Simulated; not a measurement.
# TiI3: which magnetic order is lowest, part 2 of 2

Aim: find out whether TiI3 carries moments, and which collinear order costs least.

Plane-wave spin-polarised DFT; first run at PBEsol with U = 3 eV on Ti d; each input names its own settings.

So far, largest site moment (μB): step 2 (run 1 (ferro ++)) 0.938; step 3 (start 2: antiferro +−) 0.876.

In doubt: warnings of the run leave room for a lower electronic state (step 5), so energies may not be the lowest and differences between runs may mislead; couplings from runs with rigid moments are approximate, which bears on exchange couplings and what follows from them.

## 4. Run 3 (antiferro q=(0,0,1/2) +−+−)

Level of this step: PBEsol with U = 3 eV on Ti d; plane-wave spin-polarised DFT, collinear, default PAW files, self-consistent single point.

Wavevectors q are in fractions of the reciprocal vectors of the first cell as typed.

To compare like with like, the orbital state of the lowest run so far is carried over.

This order needs a doubled cell of 16 atoms.

input.yaml

```yaml
crystal:
  lattice:
    - [6.4171063658, -3.6983141586, 0.0]
    - [6.4171063658, 3.6983141586, 0.0]
    - [-0.0306598166, 0.0, 13.0310416856]
  atoms:
    - { symbol: Ti, position: [0.0, 0.0, 0.25], spin: 1.0 }
    - { symbol: Ti, position: [0.0, 0.0, 0.75], spin: -1.0 }
    - { symbol: Ti, position: [0.0, 0.0, 0.0], spin: 1.0 }
    - { symbol: Ti, position: [0.0, 0.0, 0.5], spin: -1.0 }
    - { symbol: I, position: [0.99956565, 0.30696468, 0.37463203] }
    - { symbol: I, position: [0.99956565, 0.30696468, 0.87463203] }
    - { symbol: I, position: [0.69226914, 0.30773086, 0.125] }
    - { symbol: I, position: [0.69226914, 0.30773086, 0.625] }
    - { symbol: I, position: [0.30696468, 0.99956565, 0.12463203] }
    - { symbol: I, position: [0.30696468, 0.99956565, 0.62463203] }
    - { symbol: I, position: [0.69303532, 0.00043435, 0.37536797] }
    - { symbol: I, position: [0.69303532, 0.00043435, 0.87536797] }
    - { symbol: I, position: [0.30773086, 0.69226914, 0.375] }
    - { symbol: I, position: [0.30773086, 0.69226914, 0.875] }
    - { symbol: I, position: [0.00043435, 0.69303532, 0.12536797] }
    - { symbol: I, position: [0.00043435, 0.69303532, 0.62536797] }
magnetization:
  spin_polarized: true
kpoints:
  mp_grid: { grid: [6, 6, 3] }
hamiltonian:
  xc: pbesol
  hubbard:
    occupation_matrices:
      a0_more:
        matrix:
          - [0.9585, 0.0106, 0.0003, -0.0006, 0.0151]
          - [0.0106, 0.2244, 0.0017, -0.0013, -0.1115]
          - [0.0003, 0.0017, 0.2241, -0.1112, -0.0013]
          - [-0.0006, -0.0013, -0.1112, 0.2052, -0.0001]
          - [0.0151, -0.1115, -0.0013, -0.0001, 0.2054]
      a0_less:
        matrix:
          - [0.1012, 0.0002, 0.0, 0.0, -0.001]
          - [0.0002, 0.1913, 0.0013, -0.001, -0.0906]
          - [0.0, 0.0013, 0.191, -0.0901, -0.001]
          - [0.0, -0.001, -0.0901, 0.1591, 0.0]
          - [-0.001, -0.0906, -0.001, 0.0, 0.1591]
      a1_more:
        matrix:
          - [0.9585, 0.0105, -0.0002, -0.0006, -0.0151]
          - [0.0105, 0.2244, -0.0017, -0.0013, 0.1115]
          - [-0.0002, -0.0017, 0.2241, 0.1112, -0.0013]
          - [-0.0006, -0.0013, 0.1112, 0.2052, 0.0001]
          - [-0.0151, 0.1115, -0.0013, 0.0001, 0.2054]
      a1_less:
        matrix:
          - [0.1012, 0.0002, 0.0, 0.0, 0.001]
          - [0.0002, 0.1913, -0.0013, -0.001, 0.0906]
          - [0.0, -0.0013, 0.191, 0.0901, -0.001]
          - [0.0, -0.001, 0.0901, 0.1591, 0.0]
          - [0.001, 0.0906, -0.001, 0.0, 0.1591]
    sites:
      - { site: 0, l: d, u_eff: 3.0, starting_ns: [{ spin: up, occupation_matrix: a0_more }, { spin: down, occupation_matrix: a0_less }] }
      - { site: 1, l: d, u_eff: 3.0, starting_ns: [{ spin: up, occupation_matrix: a0_less }, { spin: down, occupation_matrix: a0_more }] }
      - { site: 2, l: d, u_eff: 3.0, starting_ns: [{ spin: up, occupation_matrix: a1_more }, { spin: down, occupation_matrix: a1_less }] }
      - { site: 3, l: d, u_eff: 3.0, starting_ns: [{ spin: up, occupation_matrix: a1_less }, { spin: down, occupation_matrix: a1_more }] }
    projectors: ortho-atomic
scf:
  occupations: { method: fermi_dirac, width: 0.02 }
  lower_state_search: "off"
checkpoint:
  write: ground.run
  compress: false
  write_wavefunctions: false
  write_every: 100000
```

Run with:

```bash
$ dft run input.yaml --threads 4 --pin off --max-ram 8192MiB --backend cpu --events-out ev --progress --plain --runs-dir out
```

Numbers of over 12 decimals in the logs are rounded to 6 here.

Log:

```text
[...]
SCF iter  17: F=—  HF=-99086.593271 eV  |F-HF|=—  |Δ(HF+E_count)|=   8.20e-6  Δρ=2.26e-5 (↑2.26e-5 ↓2.26e-5)  dr2=2.10e-6  dr2_m=1.56e-6  M=0.000 μB ∫|m|=4.619 μB  β_m=0.09  ethr=9.01e-10  ⟨swp⟩=2.1  Hψ=14227  notcnv=0  defer=1344
SCF iter  18: F=—  HF=-99086.593248 eV  |F-HF|=—  |Δ(HF+E_count)|=   2.33e-5  Δρ=2.24e-5 (↑2.24e-5 ↓2.24e-5)  dr2=2.06e-6  dr2_m=1.54e-6  M=0.000 μB ∫|m|=4.619 μB  β_m=0.03  ethr=8.32e-10  ⟨swp⟩=3.0  Hψ=15439  notcnv=0  defer=1344
Error: SIGTERM received: cancelled by the caller after 18 completed SCF iterations
```

The job ended after 5 min (4 threads of Arm Neoverse V2, shared host; peak memory 6.8 GiB).

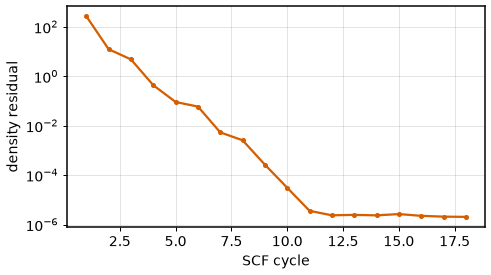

Residual by cycle in this run.

The run was cut off at its time limit.

After 18 cycles the residual stands at 2.1e-6.

The program's message: “Error: SIGTERM received: cancelled by the caller after 18 completed SCF iterations”

## 5. Run 4 (ferro ++)

A self-consistent run from these starting moments shows which magnetic state they lead to.

The same order again, its shells started from the orbital state of the lowest run.

input.yaml

```yaml
crystal:
  lattice:
    - [6.4171063658, -3.6983141586, 0.0]
    - [6.4171063658, 3.6983141586, 0.0]
    - [-0.0153299083, 0.0, 6.5155208428]
  atoms:
    - { symbol: Ti, position: [0.0, 0.0, 0.5], spin: 1.0 }
    - { symbol: Ti, position: [0.0, 0.0, 0.0], spin: 1.0 }
    - { symbol: I, position: [0.99956565, 0.30696468, 0.74926406] }
    - { symbol: I, position: [0.69226914, 0.30773086, 0.25] }
    - { symbol: I, position: [0.30696468, 0.99956565, 0.24926406] }
    - { symbol: I, position: [0.69303532, 0.00043435, 0.75073594] }
    - { symbol: I, position: [0.30773086, 0.69226914, 0.75] }
    - { symbol: I, position: [0.00043435, 0.69303532, 0.25073594] }
magnetization:
  spin_polarized: true
kpoints:
  mp_grid: { grid: [6, 6, 6] }
hamiltonian:
  xc: pbesol
  hubbard:
    occupation_matrices:
      a0_more:
        matrix:
          - [0.9585, 0.0106, 0.0003, -0.0006, 0.0151]
          - [0.0106, 0.2244, 0.0017, -0.0013, -0.1115]
          - [0.0003, 0.0017, 0.2241, -0.1112, -0.0013]
          - [-0.0006, -0.0013, -0.1112, 0.2052, -0.0001]
          - [0.0151, -0.1115, -0.0013, -0.0001, 0.2054]
      a0_less:
        matrix:
          - [0.1012, 0.0002, 0.0, 0.0, -0.001]
          - [0.0002, 0.1913, 0.0013, -0.001, -0.0906]
          - [0.0, 0.0013, 0.191, -0.0901, -0.001]
          - [0.0, -0.001, -0.0901, 0.1591, 0.0]
          - [-0.001, -0.0906, -0.001, 0.0, 0.1591]
      a1_more:
        matrix:
          - [0.9585, 0.0105, -0.0002, -0.0006, -0.0151]
          - [0.0105, 0.2244, -0.0017, -0.0013, 0.1115]
          - [-0.0002, -0.0017, 0.2241, 0.1112, -0.0013]
          - [-0.0006, -0.0013, 0.1112, 0.2052, 0.0001]
          - [-0.0151, 0.1115, -0.0013, 0.0001, 0.2054]
      a1_less:
        matrix:
          - [0.1012, 0.0002, 0.0, 0.0, 0.001]
          - [0.0002, 0.1913, -0.0013, -0.001, 0.0906]
          - [0.0, -0.0013, 0.191, 0.0901, -0.001]
          - [0.0, -0.001, 0.0901, 0.1591, 0.0]
          - [0.001, 0.0906, -0.001, 0.0, 0.1591]
    sites:
      - { site: 0, l: d, u_eff: 3.0, starting_ns: [{ spin: up, occupation_matrix: a0_more }, { spin: down, occupation_matrix: a0_less }] }
      - { site: 1, l: d, u_eff: 3.0, starting_ns: [{ spin: up, occupation_matrix: a1_more }, { spin: down, occupation_matrix: a1_less }] }
    projectors: ortho-atomic
scf:
  occupations: { method: fermi_dirac, width: 0.02 }
  lower_state_search: "off"
checkpoint:
  write: ground.run
  compress: false
  write_wavefunctions: false
  write_every: 100000
```

Log:

```text
[...]
Crystal: 8 atoms, lattice volume = 309.259 Å³
Basis set: ecut = 420 eV, 6041 PW (Γ)
Bands: 77, of which v1, the nominal top of the filled ones, is band 63 counted from 1 (62 counted from 0)
Symmetry: 2 space group operations
k-points: 112 of 216
[...]
Starting moments: Σ|m| = 2 μB on 2 of 8 sites
[...]
Free energy (F): -49543.158489 eV
[...]
Internal energy: -49543.158489 eV  (E = F + TS)
E sigma→0 (E₀):  -49543.158489 eV
Fermi energy:    5.923849 eV
[...]
--- Specified on-site occupations, and those of the state reported ---
  electrons in the specified blocks: 5.2386 specified, 5.1994 found
[...]
Occupation matrices written to <dir>
[key lines of the parts left out:]
SCF converged after 26 iterations
Magnetization: 2.0000 μB (64.0000 up, 62.0000 down)
```

Elapsed: 2.9 min, on 4 threads; peak memory 3.9 GiB; 11 min of CPU time.

The run ends ferromagnetic, with moments up to 0.930 μB, 8.02 meV an atom above the first run in free energy.

It lies 8.02 meV an atom above the earlier run of this order.

## 6. Ranking

Lowest of the starts tried; no proof of the ground state. Ranking, by row:

```tsv
typed order	final state	order kept	energy over the lowest (meV an atom)	energy (meV a magnetic atom)	largest moment (μB)	net moment (μB a cell)	atoms
antiferro +-	antiferromagnetic	yes	0	0	0.876	0	8
ferro ++	ferromagnetic	yes	23.9	95.59	0.938	2	8
```

## 7. What came out

| Quantity | Value |
| --- | --- |
| lowest state found | antiferromagnetic (typed antiferro +−) |
| largest site moment in that state | 0.876 μB |
| net moment a cell in that state | 0 μB |
| next state | ferromagnetic, 95.6 meV a magnetic atom higher |

Of the runs that finished, the antiferromagnetic state from the start «antiferro +−» lies lowest, with moments up to 0.876 μB, 96 meV a magnetic atom below the next, a ferromagnetic state. A coupling run on the lowest state with moments reads a negative rotation (-1.3 meV a cell at q = (0.33, -0.33, 0.00) of its cell, a point of a coarse mesh), so another order, collinear or not, may lie lower; for orders in the ranking the self-consistent energies outweigh this reading. Some runs did not keep the orbital occupations they were started from; how far that moves their energies was not tested. Not in the ranking, since the run did not finish: «antiferro q=(0,0,1/2) +−+−».

What this leaves open: Only 2 distinct collinear end states were compared; further patterns, canted and longer-period orders are not in the ranking. The cell is a computed entry of a database, at its computed volume; whether it is the phase that this substance takes at low temperature was not checked, so the results belong to this structure alone. The program's own search for lower states was off in the run that this rests on.

[Logs and program files are shortened in this print: banners, set-up blocks, solver, clock and traceback lines can be left out without a mark of their own.]

[Logs are printed without paths, hosts, clocks, repeated set-up lines and the standing remarks that a program may print on its own settings, such as how far it seeks lower states.]

[Hosts, paths, dates, database ids (printed as entryN), source tags and the programs' standing remarks are cut or masked in the printed files.]

[Where a cell is said to come from a database of computed structures, the database is the Materials Project.]
